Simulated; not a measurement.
Geometry relaxation, with input and output: Mo$_{16}$C (part 1 of 2)

- system: Mo$_{16}$C (slab, 17 atoms in the cell)
- method: DFT PBE, scalar-relativistic, plane waves, PAW, PAW set soft_1, no spin polarisation

The structure derives from an entry of the Crystallography Open Database. The input holds or restrains some coordinates. Forces given for the steps count only the free coordinates. Figures and captions count atoms from 1; the log counts them from 0 in places.

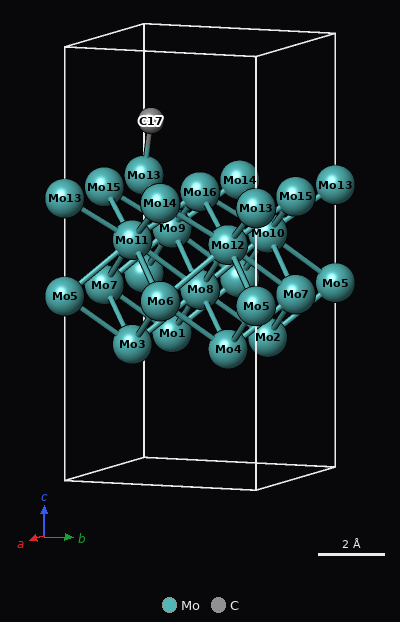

Figure 1. The starting structure (ball-and-stick view of the cell of the calculation, with the vacuum cut short, seen slightly off an axis; atoms are numbered from 1 in the order of the input). An atom can appear more than once, as a periodic image.

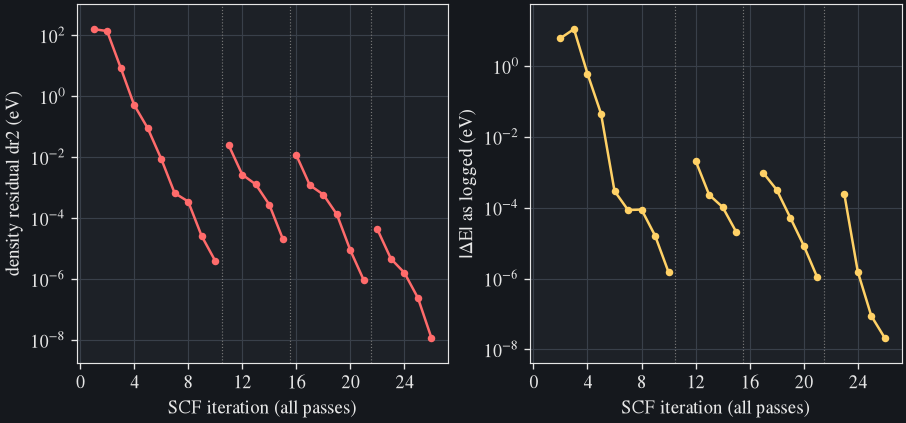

Figure 2. Convergence of the self-consistent field: density residual dr2 and size of the energy change against the SCF iteration. The dotted lines part the SCF passes of the relaxation: geometry steps, rejected trials and re-solves on a re-selected basis. The passes take 10, 5, 6 and 5 iterations.

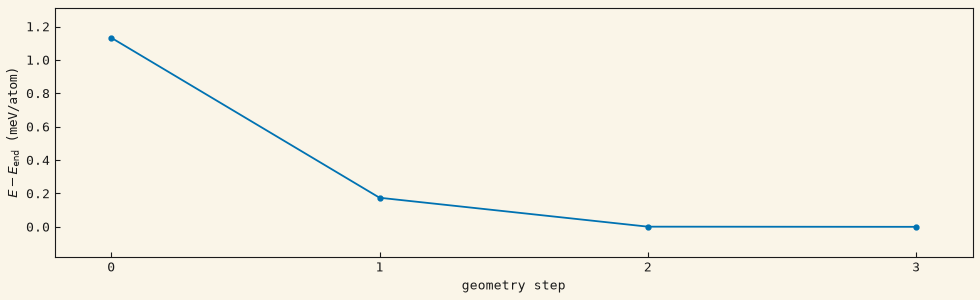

Figure 3. Progress of the restrained relaxation, step by step (the first geometry is step 0 here and step 1 in the log).

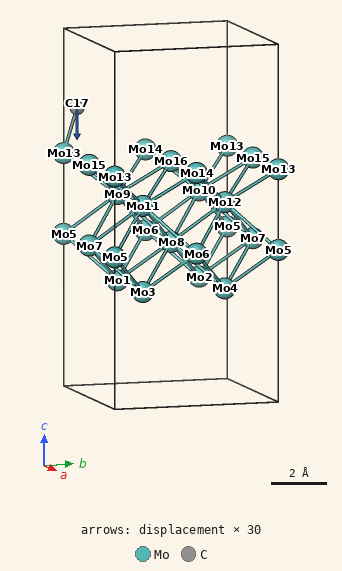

Figure 4. The starting structure with the displacements as blue arrows, magnified 30 times (ball-and-stick view of the cell of the calculation, with the vacuum cut short, seen slightly off an axis). The largest move is that of C17, 0.041 Å. Mo stays in place. The cell stays as it was. Among the contacts that change: Mo13–C17 1.827 → 1.788 Å. After 3 geometry steps the energy has fallen by 1.1 meV per atom. Largest force component: 0.91 eV/Å at the start, 0.00062 eV/Å at the end. (Atoms are counted from 1 in the order of the input.)

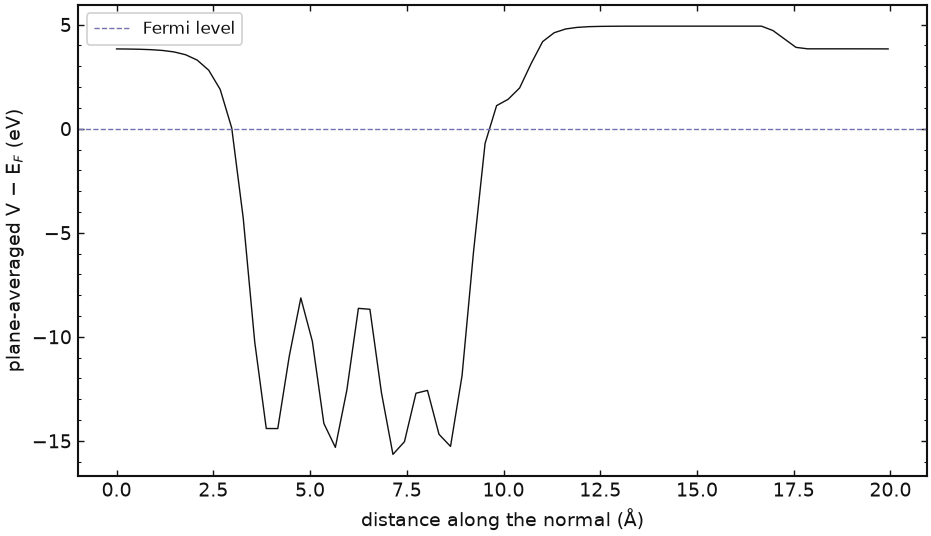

Figure 5. Plane average of the electrostatic potential energy of an electron across the cell, from the Fermi level. The vacuum level lies 4.93 eV above the Fermi level on the upper side and 3.84 eV on the lower.

These pictures come from the run below.

Input:
```yaml
crystal:
  lattice:
    - [6.3209357483, 0.0, 0.0]
    - [0.0, 6.3209357483, 0.0]
    - [0.0, 0.0, 20.0883894453]
  atoms:
    - { symbol: Mo, position: [0.25, 0.25, 0.1991199947] }
    - { symbol: Mo, position: [0.25, 0.75, 0.1991199947] }
    - { symbol: Mo, position: [0.75, 0.25, 0.1991199947] }
    - { symbol: Mo, position: [0.75, 0.75, 0.1991199947] }
    - { symbol: Mo, position: [0.0, 0.0, 0.2777840379] }
    - { symbol: Mo, position: [0.0, 0.5, 0.2777840379] }
    - { symbol: Mo, position: [0.5, 0.0, 0.2777840379] }
    - { symbol: Mo, position: [0.5, 0.5, 0.2777840379] }
    - { symbol: Mo, position: [0.25, 0.25, 0.3589730499] }
    - { symbol: Mo, position: [0.25, 0.75, 0.3589730499] }
    - { symbol: Mo, position: [0.75, 0.25, 0.3589730499] }
    - { symbol: Mo, position: [0.75, 0.75, 0.3589730499] }
    - { symbol: Mo, position: [0.0, 0.0, 0.4275300152] }
    - { symbol: Mo, position: [0.0, 0.5, 0.4275300152] }
    - { symbol: Mo, position: [0.5, 0.0, 0.4275300152] }
    - { symbol: Mo, position: [0.5, 0.5, 0.4275300152] }
    - { symbol: C, position: [0.0625, 0.0625, 0.5141472129] }
basis:
  ecutwfc: 420
kpoints:
  mp_grid: { grid: [4, 4, 1] }
hamiltonian:
  xc: pbe
  pseudopotentials: { kind: paw, paw: { folder: soft_1 } }
scf:
  occupations: { method: gaussian, width: 0.1 }
output:
  forces: true
  eigenvalues: true
relax:
  adjacent_minimum: "off"
  f_tol: 0.025
  max_steps: 16
  constraints:
    - { sites: [0, 1, 2, 3, 4, 5, 6, 7, 8, 9, 10, 11, 12, 13, 14, 15] }
    - { sites: [16], fix: xy }
efield:
  axis: 3
  dipole_correction: true
  ramp_width: 0.04
```

Launch command:
```bash
dft run input.yaml --threads 4 --pin off --max-ram 12288MiB --backend cpu --events-out ev --progress --plain --runs-dir out
```

Log:
```
Engine: dft, x86_64-unknown-linux-gnu
Pseudopotentials: kind: paw
Pseudopotential: Mo, paw, valence charge 14, recommended cutoff 420 eV (normal), [file]
Pseudopotential: C, paw, valence charge 4, recommended cutoff 420 eV (normal), [file]
Functional definition: PBE
  parameter kappa = 0.804
  parameter beta = 0.06672455060314922
  exchange = pbe_x(kappa = kappa, mu = beta*pi^2/3)
  correlation = pbe_c(beta = beta)
Crystal: 17 atoms, lattice volume = 802.616 Å³
Basis set: ecut = 420 eV, 15663 PW (Γ), exchange–correlation on 90×90×270 points (8 copies of the dense FFT grid, shifted against one another)
Bands: 137, of which v1, the nominal top of the filled ones, is band 114 counted from 1 (113 counted from 0)
Symmetry: 2 space group operations
Space group: Cm (ITA 8), of the structure as read, at distance tolerance 9.3e-5 Å
k-points: 7 of 16 (time reversal used)
Non-local potential: Mo, projectors of the file, l = 0: 3, l = 1: 2, l = 2: 2, l = 3: 1
Non-local potential: C, projectors of the file, l = 0: 2, l = 1: 2, l = 2: 1
PAW form: soft (Blöchl's): semilocal exchange-correlation on the pseudo side does not see the compensation charge
PAW one-centre angular grid: Mo, 590 points (default); XC on 64 Gauss nodes
PAW one-centre angular grid: C, 110 points (default); XC on 64 Gauss nodes
Initial density: superposition of atomic densities (neutral atoms: chi_scale 0, normalization atom)
Initial wavefunctions: pseudopotential atomic-orbital guess
Functional: x = pbe(κ = 0.804, μ = 0.2195149727645171), c = pbe(β = 0.06672455060314922)
SCF iter   1: F=—  HF=-79545.973111 eV  |F-HF|=—  |Δ(HF+E_count)|=         —  Δρ=7.12e-2  dr2=1.60e2  ethr=3.10e-3  p=-0.000 e·Å  D=-8.20e-7 V/Å  ΔV_dip=0.00 eV  dr2_dipole=3.08e1  V_vac-E_F(+/−)=6.15/6.15 eV  ⟨swp⟩=9.6  Hψ=4732  notcnv=0
efield: sawtooth ramp at fractional position 0.8366 (placed from the atoms, in the widest stretch of the axis that holds none; the zero of the levels goes with the place), width 0.0400; the density the first Hamiltonian is built on has a dipole p = -0.000 e·Å; the dipole correction subtracts the counter field D = -8.20e-7 V/Å, which shifts the + side's vacuum level by +0.00 eV against the − side's; the planar-averaged density in the ramp window peaks in size at 5.9e-7 e/Å³
preconditioner: auto → LDOS  [metal: Δε(μ)=0.041 eV  Ē_g=4.296 eV  σ=0.100 eV  W_gap=0.22  n_scr=138 (ndim 8)  ℏωp=13.1 eV  f_vac=0.560  D(μ)=16.29/eV (n_scr^D=92)  β→1.0]
SCF iter   2: F=—  HF=-79539.833447 eV  |F-HF|=—  |Δ(HF+E_count)|=    6.14e0  Δρ=6.19e-2  dr2=1.38e2  ethr=3.10e-3  p=-0.611 e·Å  D=-1.38e-1 V/Å  ΔV_dip=2.77 eV  dr2_dipole=2.02e1  V_vac-E_F(+/−)=4.96/2.19 eV  ⟨swp⟩=4.9  Hψ=2494  notcnv=0  defer=94
SCF iter   3: F=—  HF=-79528.734800 eV  |F-HF|=—  |Δ(HF+E_count)|=    1.11e1  Δρ=1.63e-2  dr2=8.77e0  ethr=3.10e-3  p=-0.149 e·Å  D=-3.36e-2 V/Å  ΔV_dip=0.68 eV  dr2_dipole=5.70e-1  V_vac-E_F(+/−)=5.11/4.43 eV  ⟨swp⟩=4.1  Hψ=2292  notcnv=0  defer=92
SCF iter   4: F=—  HF=-79528.124275 eV  |F-HF|=—  |Δ(HF+E_count)|=   6.11e-1  Δρ=4.27e-3  dr2=5.20e-1  ethr=3.10e-3  p=-0.214 e·Å  D=-4.82e-2 V/Å  ΔV_dip=0.97 eV  dr2_dipole=7.01e-2  V_vac-E_F(+/−)=5.06/4.09 eV  ⟨swp⟩=2.4  Hψ=1180  notcnv=0  defer=88
SCF iter   5: F=—  HF=-79528.078504 eV  |F-HF|=—  |Δ(HF+E_count)|=   4.58e-2  Δρ=1.73e-3  dr2=9.07e-2  ethr=2.28e-4  p=-0.249 e·Å  D=-5.61e-2 V/Å  ΔV_dip=1.13 eV  dr2_dipole=2.96e-2  V_vac-E_F(+/−)=5.00/3.88 eV  ⟨swp⟩=3.1  Hψ=1485  notcnv=0  defer=88
SCF iter   6: F=—  HF=-79528.078799 eV  |F-HF|=—  |Δ(HF+E_count)|=   2.96e-4  Δρ=7.88e-4  dr2=8.96e-3  ethr=3.98e-5  p=-0.246 e·Å  D=-5.55e-2 V/Å  ΔV_dip=1.12 eV  dr2_dipole=8.21e-4  V_vac-E_F(+/−)=4.99/3.88 eV  ⟨swp⟩=1.7  Hψ=1067  notcnv=0  defer=88
SCF iter   7: F=—  HF=-79528.078713 eV  |F-HF|=—  |Δ(HF+E_count)|=   8.62e-5  Δρ=1.93e-4  dr2=6.62e-4  ethr=3.93e-6  p=-0.247 e·Å  D=-5.56e-2 V/Å  ΔV_dip=1.12 eV  dr2_dipole=1.74e-5  V_vac-E_F(+/−)=4.98/3.87 eV  ⟨swp⟩=2.0  Hψ=1319  notcnv=0  defer=88
SCF iter   8: F=—  HF=-79528.078802 eV  |F-HF|=—  |Δ(HF+E_count)|=   8.88e-5  Δρ=1.15e-4  dr2=3.51e-4  ethr=2.90e-7  p=-0.249 e·Å  D=-5.62e-2 V/Å  ΔV_dip=1.13 eV  dr2_dipole=1.38e-5  V_vac-E_F(+/−)=4.98/3.85 eV  ⟨swp⟩=2.7  Hψ=1284  notcnv=0  defer=88
SCF iter   9: F=—  HF=-79528.078818 eV  |F-HF|=—  |Δ(HF+E_count)|=   1.63e-5  Δρ=3.47e-5  dr2=2.58e-5  ethr=1.54e-7  p=-0.251 e·Å  D=-5.66e-2 V/Å  ΔV_dip=1.14 eV  dr2_dipole=2.90e-10  V_vac-E_F(+/−)=4.98/3.84 eV  ⟨swp⟩=2.0  Hψ=1187  notcnv=0  defer=88
SCF iter  10: F=-79528.078818 eV  HF=-79528.078820 eV  |F-HF|=1.38e-6  |Δ(HF+E_count)|=   1.51e-6  Δρ=1.37e-5  dr2=3.96e-6  ethr=6.85e-9  p=-0.252 e·Å  D=-5.67e-2 V/Å  ΔV_dip=1.14 eV  dr2_dipole=1.70e-9  V_vac-E_F(+/−)=4.98/3.84 eV  ⟨swp⟩=16.9  Hψ=5010  notcnv=0
SCF 1 converged in 10 iterations: F = -79528.078818 eV  dr2 = 3.96e-6
  greatest PAW one-centre occupation: 0.999 electrons in one spin orbital (limit 2), on the Mo atom at site 10 (counted from 0), in its partial waves of l = 0
relax step   1: F+E_penalty+E_count = -79528.07881841 eV  Δ(F+E_penalty+E_count) = +0.000e0 eV  max|allowed force component| = 9.092e-1 eV/Å  Δτ_max = 0.0000 Å  (10 SCF iters, dr2 threshold 1.56e-5 eV, accepted)
Initial density: handed on by an earlier stage of this run
Initial wavefunctions: those handed on with the density
iter 1 solved again at ethr=1.06e-5 eV; its pass at ethr=3.10e-3 eV (dr2=2.41e-2 eV) is discarded
SCF iter   1: F=—  HF=-79528.097612 eV  |F-HF|=—  |Δ(HF+E_count)|=         —  Δρ=9.65e-4  dr2=2.46e-2  ethr=1.06e-5  p=-0.252 e·Å  D=-5.67e-2 V/Å  ΔV_dip=1.14 eV  dr2_dipole=3.36e-3  V_vac-E_F(+/−)=4.98/3.84 eV  ⟨swp⟩=2.0  Hψ=2421  notcnv=0  defer=7
efield: sawtooth ramp at fractional position 0.8366 (handed on by an earlier solve), width 0.0400; the density the first Hamiltonian is built on has a dipole p = -0.252 e·Å; the dipole correction subtracts the counter field D = -5.67e-2 V/Å, which shifts the + side's vacuum level by +1.14 eV against the − side's; the planar-averaged density in the ramp window peaks in size at 6.8e-6 e/Å³
preconditioner: auto → LDOS  [metal: Δε(μ)=0.023 eV  Ē_g=3.566 eV  σ=0.100 eV  W_gap=0.13  n_scr=138 (ndim 8)  ℏωp=13.1 eV  f_vac=0.572  D(μ)=21.03/eV (n_scr^D=128)  β→1.0]
SCF iter   2: F=—  HF=-79528.095485 eV  |F-HF|=—  |Δ(HF+E_count)|=   2.13e-3  Δρ=5.01e-4  dr2=2.68e-3  ethr=1.06e-5  p=-0.247 e·Å  D=-5.57e-2 V/Å  ΔV_dip=1.12 eV  dr2_dipole=1.58e-5  V_vac-E_F(+/−)=4.96/3.84 eV  ⟨swp⟩=2.3  Hψ=1246  notcnv=0  defer=7
SCF iter   3: F=—  HF=-79528.095253 eV  |F-HF|=—  |Δ(HF+E_count)|=   2.32e-4  Δρ=2.45e-4  dr2=1.28e-3  ethr=1.18e-6  p=-0.247 e·Å  D=-5.56e-2 V/Å  ΔV_dip=1.12 eV  dr2_dipole=1.29e-4  V_vac-E_F(+/−)=4.96/3.84 eV  ⟨swp⟩=3.0  Hψ=1772  notcnv=0  defer=7
SCF iter   4: F=—  HF=-79528.095149 eV  |F-HF|=—  |Δ(HF+E_count)|=   1.04e-4  Δρ=1.01e-4  dr2=2.78e-4  ethr=5.61e-7  p=-0.246 e·Å  D=-5.55e-2 V/Å  ΔV_dip=1.11 eV  dr2_dipole=3.76e-5  V_vac-E_F(+/−)=4.95/3.84 eV  ⟨swp⟩=2.0  Hψ=1236  notcnv=0  defer=7
SCF iter   5: F=-79528.095113 eV  HF=-79528.095129 eV  |F-HF|=1.59e-5  |Δ(HF+E_count)|=   2.09e-5  Δρ=3.38e-5  dr2=2.09e-5  ethr=2.27e-8  p=-0.245 e·Å  D=-5.53e-2 V/Å  ΔV_dip=1.11 eV  dr2_dipole=1.92e-6  V_vac-E_F(+/−)=4.95/3.84 eV  ⟨swp⟩=10.1  Hψ=4307  notcnv=0
SCF 2 converged in 5 iterations: F = -79528.095113 eV  dr2 = 2.09e-5
relax step   2: F+E_penalty+E_count = -79528.09511266 eV  Δ(F+E_penalty+E_count) = -1.629e-2 eV  max|allowed force component| = 3.733e-1 eV/Å  Δτ_max = 0.0253 Å  (5 SCF iters, dr2 threshold 5.17e-5 eV, accepted)
SCF iter   1: F=—  HF=-79528.099412 eV  |F-HF|=—  |Δ(HF+E_count)|=         —  Δρ=6.68e-4  dr2=1.17e-2  ethr=4.82e-5  p=-0.245 e·Å  D=-5.53e-2 V/Å  ΔV_dip=1.11 eV  dr2_dipole=1.46e-3  V_vac-E_F(+/−)=4.95/3.84 eV  ⟨swp⟩=2.0  Hψ=1431  notcnv=0  defer=3
efield: sawtooth ramp at fractional position 0.8366 (handed on by an earlier solve), width 0.0400; the density the first Hamiltonian is built on has a dipole p = -0.245 e·Å; the dipole correction subtracts the counter field D = -5.53e-2 V/Å, which shifts the + side's vacuum level by +1.11 eV against the − side's; the planar-averaged density in the ramp window peaks in size at 6.6e-6 e/Å³
preconditioner: auto → LDOS  [metal: Δε(μ)=0.024 eV  Ē_g=3.568 eV  σ=0.100 eV  W_gap=0.13  n_scr=138 (ndim 8)  ℏωp=13.1 eV  f_vac=0.572  D(μ)=20.94/eV (n_scr^D=128)  β→1.0]
SCF iter   2: F=—  HF=-79528.098442 eV  |F-HF|=—  |Δ(HF+E_count)|=   9.70e-4  Δρ=3.43e-4  dr2=1.21e-3  ethr=5.12e-6  p=-0.242 e·Å  D=-5.45e-2 V/Å  ΔV_dip=1.10 eV  dr2_dipole=1.48e-6  V_vac-E_F(+/−)=4.93/3.84 eV  ⟨swp⟩=2.1  Hψ=1484  notcnv=0  defer=3
SCF iter   3: F=—  HF=-79528.098121 eV  |F-HF|=—  |Δ(HF+E_count)|=   3.21e-4  Δρ=1.70e-4  dr2=5.90e-4  ethr=5.32e-7  p=-0.242 e·Å  D=-5.45e-2 V/Å  ΔV_dip=1.09 eV  dr2_dipole=5.30e-5  V_vac-E_F(+/−)=4.93/3.84 eV  ⟨swp⟩=3.0  Hψ=1866  notcnv=0  defer=3
SCF iter   4: F=—  HF=-79528.098068 eV  |F-HF|=—  |Δ(HF+E_count)|=   5.29e-5  Δρ=7.20e-5  dr2=1.33e-4  ethr=2.59e-7  p=-0.241 e·Å  D=-5.43e-2 V/Å  ΔV_dip=1.09 eV  dr2_dipole=1.68e-5  V_vac-E_F(+/−)=4.93/3.84 eV  ⟨swp⟩=2.0  Hψ=1242  notcnv=0  defer=3
SCF iter   5: F=—  HF=-79528.098060 eV  |F-HF|=—  |Δ(HF+E_count)|=   8.54e-6  Δρ=2.25e-5  dr2=8.75e-6  ethr=3.82e-9  p=-0.241 e·Å  D=-5.42e-2 V/Å  ΔV_dip=1.09 eV  dr2_dipole=7.02e-7  V_vac-E_F(+/−)=4.93/3.84 eV  ⟨swp⟩=10.6  Hψ=4730  notcnv=0
SCF iter   6: F=-79528.098060 eV  HF=-79528.098061 eV  |F-HF|=2.00e-7  |Δ(HF+E_count)|=   1.08e-6  Δρ=8.44e-6  dr2=9.04e-7  ethr=3.82e-9  p=-0.240 e·Å  D=-5.42e-2 V/Å  ΔV_dip=1.09 eV  dr2_dipole=5.78e-8  V_vac-E_F(+/−)=4.93/3.84 eV  ⟨swp⟩=5.1  Hψ=2845  notcnv=0
SCF 3 converged in 6 iterations: F = -79528.098060 eV  dr2 = 9.04e-7
relax step   3: F+E_penalty+E_count = -79528.09806038 eV  Δ(F+E_penalty+E_count) = -2.948e-3 eV  max|allowed force component| = 2.680e-2 eV/Å  Δτ_max = 0.0169 Å  (6 SCF iters, dr2 threshold 8.71e-6 eV, accepted)
SCF iter   1: F=—  HF=-79528.098319 eV  |F-HF|=—  |Δ(HF+E_count)|=         —  Δρ=4.22e-5  dr2=4.26e-5  ethr=2.18e-7  p=-0.240 e·Å  D=-5.42e-2 V/Å  ΔV_dip=1.09 eV  dr2_dipole=4.66e-6  V_vac-E_F(+/−)=4.93/3.84 eV  ⟨swp⟩=2.0  Hψ=1404  notcnv=0
efield: sawtooth ramp at fractional position 0.8366 (handed on by an earlier solve), width 0.0400; the density the first Hamiltonian is built on has a dipole p = -0.240 e·Å; the dipole correction subtracts the counter field D = -5.42e-2 V/Å, which shifts the + side's vacuum level by +1.09 eV against the − side's; the planar-averaged density in the ramp window peaks in size at 6.7e-6 e/Å³
preconditioner: auto → LDOS  [metal: Δε(μ)=0.024 eV  Ē_g=3.566 eV  σ=0.100 eV  W_gap=0.14  n_scr=138 (ndim 8)  ℏωp=13.1 eV  f_vac=0.572  D(μ)=20.77/eV (n_scr^D=128)  β→1.0]
SCF iter   2: F=—  HF=-79528.098075 eV  |F-HF|=—  |Δ(HF+E_count)|=   2.44e-4  Δρ=2.09e-5  dr2=4.64e-6  ethr=1.87e-8  p=-0.240 e·Å  D=-5.42e-2 V/Å  ΔV_dip=1.09 eV  dr2_dipole=3.60e-8  V_vac-E_F(+/−)=4.93/3.84 eV  ⟨swp⟩=2.1  Hψ=1483  notcnv=0
SCF iter   3: F=—  HF=-79528.098076 eV  |F-HF|=—  |Δ(HF+E_count)|=   1.55e-6  Δρ=9.36e-6  dr2=1.60e-6  ethr=2.04e-9  p=-0.240 e·Å  D=-5.42e-2 V/Å  ΔV_dip=1.09 eV  dr2_dipole=1.07e-7  V_vac-E_F(+/−)=4.93/3.84 eV  ⟨swp⟩=3.0  Hψ=1858  notcnv=0
SCF iter   4: F=—  HF=-79528.098076 eV  |F-HF|=—  |Δ(HF+E_count)|=   8.77e-8  Δρ=3.15e-6  dr2=2.39e-7  ethr=7.04e-10  p=-0.240 e·Å  D=-5.42e-2 V/Å  ΔV_dip=1.09 eV  dr2_dipole=2.04e-8  V_vac-E_F(+/−)=4.93/3.84 eV  ⟨swp⟩=2.0  Hψ=1249  notcnv=0
SCF iter   5: F=-79528.098076 eV  HF=-79528.098076 eV  |F-HF|=7.99e-9  |Δ(HF+E_count)|=   2.09e-8  Δρ=8.42e-7  dr2=1.16e-8  ethr=4.39e-11  p=-0.240 e·Å  D=-5.42e-2 V/Å  ΔV_dip=1.09 eV  dr2_dipole=2.13e-10  V_vac-E_F(+/−)=4.93/3.84 eV  ⟨swp⟩=7.3  Hψ=3613  notcnv=0
SCF 4 converged in 5 iterations: F = -79528.098076 eV  dr2 = 1.16e-8
```

Cost: a run of the PBE relaxation behind this (17 atoms in its input) took 53 s on 4 threads of Intel Xeon Platinum 8488C (Sapphire Rapids), with a peak memory of 2.4 GiB. The host was shared, and the program was a development build.
